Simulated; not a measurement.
# Si: biaxial against axial strain, part 3 of 3

The task, for Si: strain the cell in the xy plane and along z independently.

DFT r2SCAN, scalar-relativistic, plane waves, PAW.

## (22) Point p = 0.080, q = -0.040

Input file input.yaml:

```yaml
crystal:
  lattice:
    - [0.0, 2.9327076, 2.6068512]
    - [2.9327076, 0.0, 2.6068512]
    - [2.9327076, 2.9327076, 0.0]
  atoms:
    - { symbol: Si, position: [0.5, 0.5, 0.5] }
    - { symbol: Si, position: [0.75, 0.75, 0.75] }
basis:
  ecutwfc: 500
kpoints:
  mp_grid: { grid: [10, 10, 10] }
hamiltonian:
  xc: r2scan
scf:
  occupations: { method: gaussian, width: 0.05 }
output:
  forces: true
  stress: true
  eigenvalues: true
```

Launch:

```bash
$ dft run input.yaml --threads 1 --pin off --max-ram 2560MiB --backend cpu --events-out ev --progress --plain --runs-dir out
```

The program printed (excerpt; [...] marks lines left out):

```text
[...]
SCF converged after 6 iterations
Free energy (F): -1277.889913 eV
[...]
E sigma→0 (E₀):  -1277.889883 eV
Entropy (-TS):   -0.000061 eV (-0.031 meV/atom)
Fermi energy:    5.279244 eV
[...]
--- Forces (eV/Å), atoms counted from 1 ---
  atom   1  Si     0.00000000    -0.00000000     0.00000000
  atom   2  Si     0.00000000    -0.00000000     0.00000000
[...]
--- Stress (GPa, compression-positive) ---
      -11.704195       0.000000       0.000000
        0.000000     -11.704195       0.000000
        0.000000       0.000000      -1.772803
  P = ⅓ Tr σ = -8.3937 GPa (-83.937 kbar)
--- Band table (eV; the first three rows and the last of 102) ---
  k-point 0: bands = ["-6.7286", "4.7960", "4.7960", "5.5347", "7.4396", "7.5222", "7.9533", "7.9533"]
[...]
```

Wall time 4.1 s (1 thread of AMD EPYC 7R43 (Zen 3), shared host); peak memory 0.51 GiB.

## (23) p = 0.080, q = 0.040

Changes to input.yaml since step 22:

```diff
@@ -2,4 +2,4 @@
   lattice:
-    - [0.0, 2.9327076, 2.6068512]
-    - [2.9327076, 0.0, 2.6068512]
+    - [0.0, 2.9327076, 2.8240888]
+    - [2.9327076, 0.0, 2.8240888]
     - [2.9327076, 2.9327076, 0.0]
```

Launch:

```bash
$ dft run input.yaml --threads 1 --pin off --max-ram 2560MiB --backend cpu --events-out ev --progress --plain --runs-dir out
```

The program printed (excerpt; [...] marks lines left out):

```text
[...]
SCF converged after 6 iterations
Free energy (F): -1277.754016 eV
[...]
E sigma→0 (E₀):  -1277.754016 eV
Fermi energy:    4.770545 eV
[...]
--- Forces (eV/Å), atoms counted from 1 ---
  atom   1  Si    -0.00000000    -0.00000000     0.00000000
  atom   2  Si     0.00000000    -0.00000000    -0.00000000
[...]
--- Stress (GPa, compression-positive) ---
      -13.162443       0.000000       0.000000
        0.000000     -13.162443      -0.000000
        0.000000      -0.000000      -9.722125
  P = ⅓ Tr σ = -12.0157 GPa (-120.157 kbar)
--- Band table (eV; the first three rows and the last of 102) ---
  k-point 0: bands = ["-6.9873", "4.1994", "4.1994", "4.4467", "6.0195", "6.8136", "6.9794", "6.9794"]
[...]
```

Wall time 5 s (1 thread of AMD EPYC 7R43 (Zen 3), shared host); peak memory 0.52 GiB.

## (24) p = -0.040, q = -0.040

Changes to input.yaml since step 23:

```diff
@@ -2,5 +2,5 @@
   lattice:
-    - [0.0, 2.9327076, 2.8240888]
-    - [2.9327076, 0.0, 2.8240888]
-    - [2.9327076, 2.9327076, 0.0]
+    - [0.0, 2.6068512, 2.6068512]
+    - [2.6068512, 0.0, 2.6068512]
+    - [2.6068512, 2.6068512, 0.0]
   atoms:
```

Launch:

```bash
$ dft run input.yaml --threads 1 --pin off --max-ram 2560MiB --backend cpu --events-out ev --progress --plain --runs-dir out
```

The program printed (excerpt; [...] marks lines left out):

```text
Warning: RAYON_NUM_THREADS=1 ignored (pool sized by the plan → 1); use --threads N
[...]
Pseudopotentials: kind: paw
Pseudopotential: Si, paw, valence charge 4, recommended cutoff 500 eV (meta_gga), Si.paw
Functional definition: r2SCAN
[...]
Crystal: 2 atoms, lattice volume = 35.431 Å³
Basis set: ecut = 500 eV, 893 PW (Γ), exchange–correlation on 108×108×108 points (64 copies of the dense FFT grid, shifted against one another)
[...]
--- Forces (eV/Å), atoms counted from 1 ---
  atom   1  Si    -0.00000000    -0.00000000     0.00000000
  atom   2  Si    -0.00000000     0.00000000     0.00000000
[...]
--- Stress (GPa, compression-positive) ---
       16.452367       0.000000      -0.000000
       -0.000000      16.452367      -0.000000
       -0.000000       0.000000      16.452367
  P = ⅓ Tr σ = 16.4524 GPa (164.524 kbar)
--- Band table (eV; the first three rows and the last of 47) ---
  k-point 0: bands = ["-5.9339", "7.5273", "7.5273", "7.5273", "10.3093", "10.3093", "10.3093", "13.0695"]
[...]
```

Run time: 1.9 s. Hardware: 1 thread of AMD EPYC 7R43 (Zen 3), shared host; peak memory 0.41 GiB.

## (25) Point p = -0.040, q = 0.040

Changes to input.yaml since step 24:

```diff
@@ -2,4 +2,4 @@
   lattice:
-    - [0.0, 2.6068512, 2.6068512]
-    - [2.6068512, 0.0, 2.6068512]
+    - [0.0, 2.6068512, 2.8240888]
+    - [2.6068512, 0.0, 2.8240888]
     - [2.6068512, 2.6068512, 0.0]
```

Launch:

```bash
$ dft run input.yaml --threads 1 --pin off --max-ram 2560MiB --backend cpu --events-out ev --progress --plain --runs-dir out
```

The program printed (excerpt; [...] marks lines left out):

```text
[...]
SCF converged after 6 iterations
Free energy (F): -1278.041865 eV
[...]
E sigma→0 (E₀):  -1278.041864 eV
Entropy (-TS):   -0.000001 eV (-0.001 meV/atom)
Fermi energy:    6.960080 eV
[...]
--- Forces (eV/Å), atoms counted from 1 ---
  atom   1  Si    -0.00000000    -0.00000000     0.00000000
  atom   2  Si    -0.00000000    -0.00000000     0.00000000
[...]
--- Stress (GPa, compression-positive) ---
        8.363319       0.000000       0.000000
        0.000000       8.363319       0.000000
        0.000000       0.000000      -1.359420
  P = ⅓ Tr σ = 5.1224 GPa (51.224 kbar)
--- Band table (eV; the first three rows and the last of 102) ---
  k-point 0: bands = ["-6.2222", "6.1748", "6.8547", "6.8547", "9.3120", "9.3120", "9.6142", "10.9926"]
[...]
```

Wall time 3.7 s (1 thread of AMD EPYC 7R43 (Zen 3), shared host); peak memory 0.48 GiB.

## (26) Point p = 0.040, q = -0.040

Changes to input.yaml since step 25:

```diff
@@ -2,5 +2,5 @@
   lattice:
-    - [0.0, 2.6068512, 2.8240888]
-    - [2.6068512, 0.0, 2.8240888]
-    - [2.6068512, 2.6068512, 0.0]
+    - [0.0, 2.8240888, 2.6068512]
+    - [2.8240888, 0.0, 2.6068512]
+    - [2.8240888, 2.8240888, 0.0]
   atoms:
```

Launch:

```bash
$ dft run input.yaml --threads 1 --pin off --max-ram 2560MiB --backend cpu --events-out ev --progress --plain --runs-dir out
```

The program printed (excerpt; [...] marks lines left out):

```text
Warning: RAYON_NUM_THREADS=1 ignored (pool sized by the plan → 1); use --threads N
[...]
Pseudopotentials: kind: paw
Pseudopotential: Si, paw, valence charge 4, recommended cutoff 500 eV (meta_gga), Si.paw
Functional definition: r2SCAN
[...]
Crystal: 2 atoms, lattice volume = 41.582 Å³
Basis set: ecut = 500 eV, 1041 PW (Γ), exchange–correlation on 120×120×120 points (64 copies of the dense FFT grid, shifted against one another)
[...]
--- Forces (eV/Å), atoms counted from 1 ---
  atom   1  Si    -0.00000000    -0.00000000     0.00000000
  atom   2  Si     0.00000000    -0.00000000     0.00000000
[...]
--- Stress (GPa, compression-positive) ---
       -5.372109       0.000000       0.000000
        0.000000      -5.372109       0.000000
        0.000000       0.000000       1.951072
  P = ⅓ Tr σ = -2.9310 GPa (-29.310 kbar)
--- Band table (eV; the first three rows and the last of 102) ---
  k-point 0: bands = ["-6.4991", "5.5944", "5.5944", "6.1358", "8.3024", "8.6389", "8.6389", "9.2124"]
[...]
```

Wall time 3.5 s (1 thread of AMD EPYC 7R43 (Zen 3), shared host); peak memory 0.5 GiB.

## (27) Point p = 0.040, q = 0.040

Changes to input.yaml since step 26:

```diff
@@ -2,4 +2,4 @@
   lattice:
-    - [0.0, 2.8240888, 2.6068512]
-    - [2.8240888, 0.0, 2.6068512]
+    - [0.0, 2.8240888, 2.8240888]
+    - [2.8240888, 0.0, 2.8240888]
     - [2.8240888, 2.8240888, 0.0]
@@ -20 +20,5 @@
   eigenvalues: true
+  write_density: true
+  write_potential: true
+  elf: true
+  volumetric_format: npy
```

Launch:

```bash
$ dft run input.yaml --threads 1 --pin off --max-ram 2560MiB --backend cpu --events-out ev --progress --plain --runs-dir out
```

The program printed (excerpt; [...] marks lines left out):

```text
[...]
SCF converged after 6 iterations
Free energy (F): -1277.996087 eV
[...]
E sigma→0 (E₀):  -1277.996087 eV
Fermi energy:    5.441416 eV
[...]
--- Forces (eV/Å), atoms counted from 1 ---
  atom   1  Si    -0.00000000    -0.00000000     0.00000000
  atom   2  Si    -0.00000000    -0.00000000    -0.00000000
[...]
--- Stress (GPa, compression-positive) ---
       -8.439228      -0.000000      -0.000000
       -0.000000      -8.439228       0.000000
       -0.000000      -0.000000      -8.439228
  P = ⅓ Tr σ = -8.4392 GPa (-84.392 kbar)
--- Band table (eV; the first three rows and the last of 47) ---
  k-point 0: bands = ["-6.7651", "4.9716", "4.9716", "4.9716", "7.5559", "7.6559", "7.6559", "7.6559"]
[...]
```

Wall time 2.5 s (1 thread of AMD EPYC 7R43 (Zen 3), shared host); peak memory 0.46 GiB.

Axes a, b and c in the maps are those of this run's conventional cell (a, b, c = 5.648, 5.648, 5.648 Å).

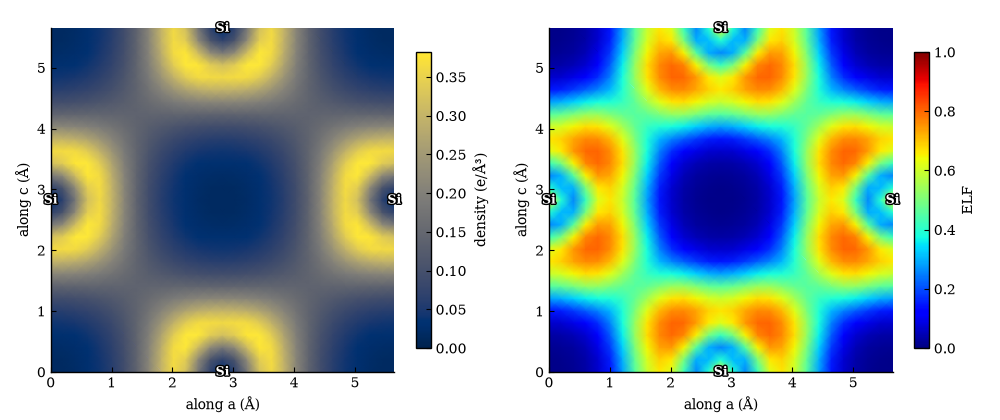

Density (left) and ELF (right) in a lattice plane of the grid's cell (edges 5.65 and 5.65 Å, at 0.000 of the third edge), which holds Si. Only atoms in the plane are labelled. Both are smooth fields of the valence electrons: close to the nuclei they are not physical.

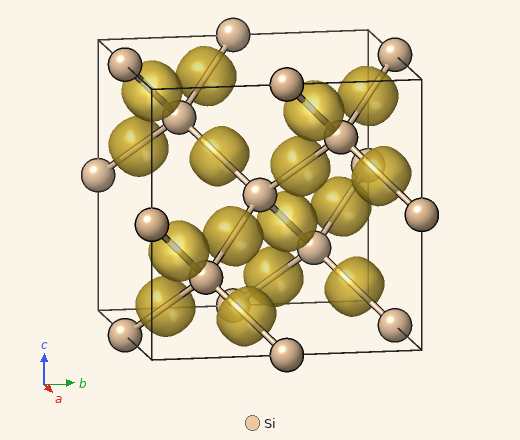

Surface of ELF = 0.85, drawn in one cell.

Maxima of ELF outside the ion cores: 0.95 on the Si–Si line, 1.0 Å from Si.

## (28) Results of the scan

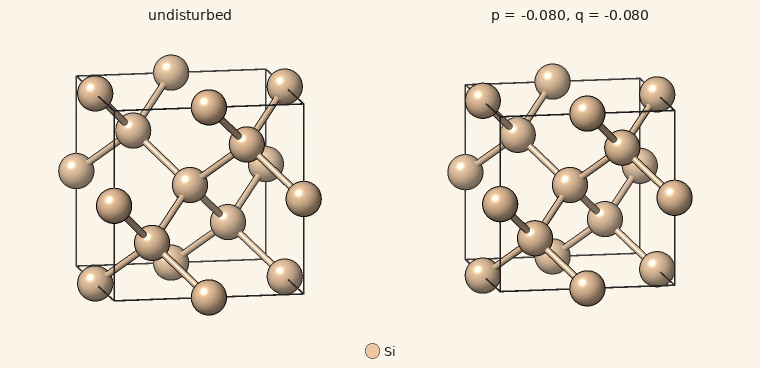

The undisturbed cell and the costliest point of the scan, at one scale, with neighbouring cells.

Energy above the undisturbed cell in meV/atom; points alike by symmetry are filled in, and a dash was not computed:

| p \ q | -0.080 | -0.040 | 0.000 | 0.040 | 0.080 |
| --- | --- | --- | --- | --- | --- |
| -0.080 | 484.6 | 334.2 | 236.6 | 187.8 | 183.8 |
| -0.040 | 210.7 | 112.6 | 58.3 | 45.1 | 69.7 |
| 0.000 | 78.3 | 21.1 | 0.0 | 13.0 | 57.5 |
| 0.040 | 57.6 | 32.0 | 35.9 | 68.0 | 126.3 |
| 0.080 | 122.8 | 121.1 | 143.5 | 189.1 | 256.2 |

Pressure in GPa:

```csv
p \ q,-0.080,-0.040,0.000,0.040,0.080
-0.080,42.0,32.1,23.6,16.3,10.2
-0.040,23.7,16.5,10.3,5.1,0.8
0.000,10.3,5.1,0.7,-2.9,-5.9
0.040,0.7,-2.9,-6.0,-8.4,-10.4
0.080,-6.0,-8.4,-10.4,-12.0,-13.3
```

Gap on the mesh in eV:

```
 p \ q  -0.080  -0.040  0.000  0.040  0.080
-0.080    0.24    0.07   0.00   0.00   0.00
-0.040    0.00    0.53   0.37   0.22   0.07
 0.000    0.00    0.23   0.77   0.61   0.46
 0.040    0.00    0.00   0.47   0.94   0.79
 0.080    0.00    0.00   0.21   0.65   1.01
```

Where the gap reads zero, the mesh chosen for the insulator is on the coarse side.

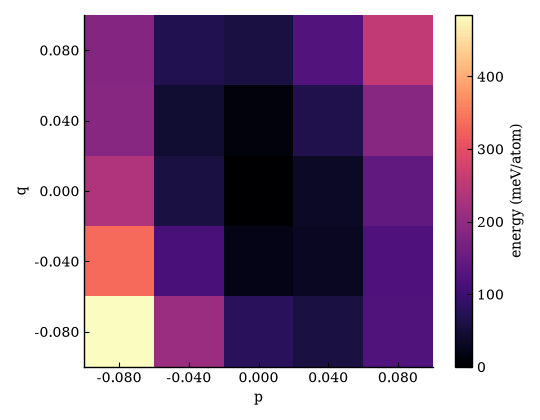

The energy map; blank cells were not computed.

## (29) Results

What follows sums up all 3 parts.

```
                         quantity                                        value
                    highest point  484.6 meV/atom at (p, q) = (-0.080, -0.080)
lowest point away from the origin              13.0 meV/atom at (0.000, 0.040)
```

No computed point lies below the origin. At |p| = |q| = 0.080, points where p and q have the same sign cost 370.4 meV/atom on average, those of opposite sign 153.3: stretching in the plane is cheaper with a contraction along z. The gap on the mesh runs from 0.00 to 1.01 eV over the map.
